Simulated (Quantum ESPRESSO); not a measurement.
# Structure of Co₃O₄

Co₃O₄ (space group Fd3̄m, No. 227), with a = 7.982 Å. The picture shows the structure after relaxing cell and atoms with PBEsol in Quantum ESPRESSO.

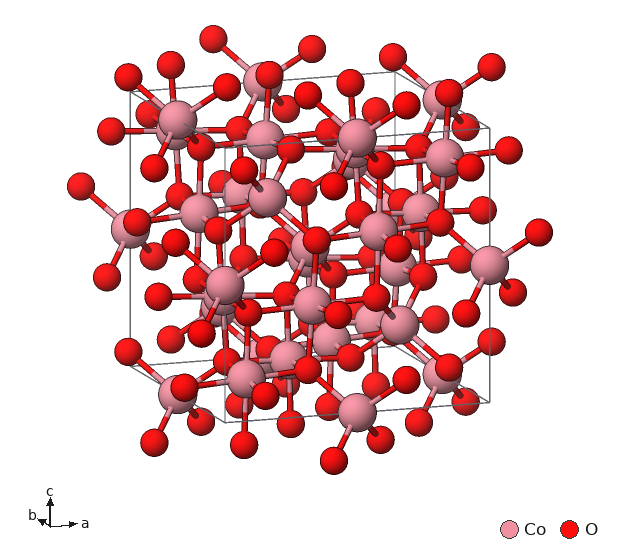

Thin lines mark the conventional cell. Atoms beyond the cell are drawn where they complete the neighbours of those inside.

Of the 24 Co atoms in the cell, 16 have six O neighbours, 1.90 Å away, at the corners of a distorted octahedron. The other 8 have four O neighbours, 1.90 Å away, at the corners of a regular tetrahedron. Each O is bound to four Co. The bonds link all atoms into one three-dimensional net.

The conventional cell holds 8 formula units in 508.5 Å³, which makes a density of 6.29 g/cm³.

Run time: 8.9 min on 4 MPI ranks of Arm Neoverse V1, shared host (Quantum ESPRESSO's pw.x, cell relaxation, PBEsol, spin-polarised, Co3O4, 14 atoms, k-mesh 4×4×4, cutoff 612.3 eV).

[This study's Quantum ESPRESSO runs used version 7.5.]
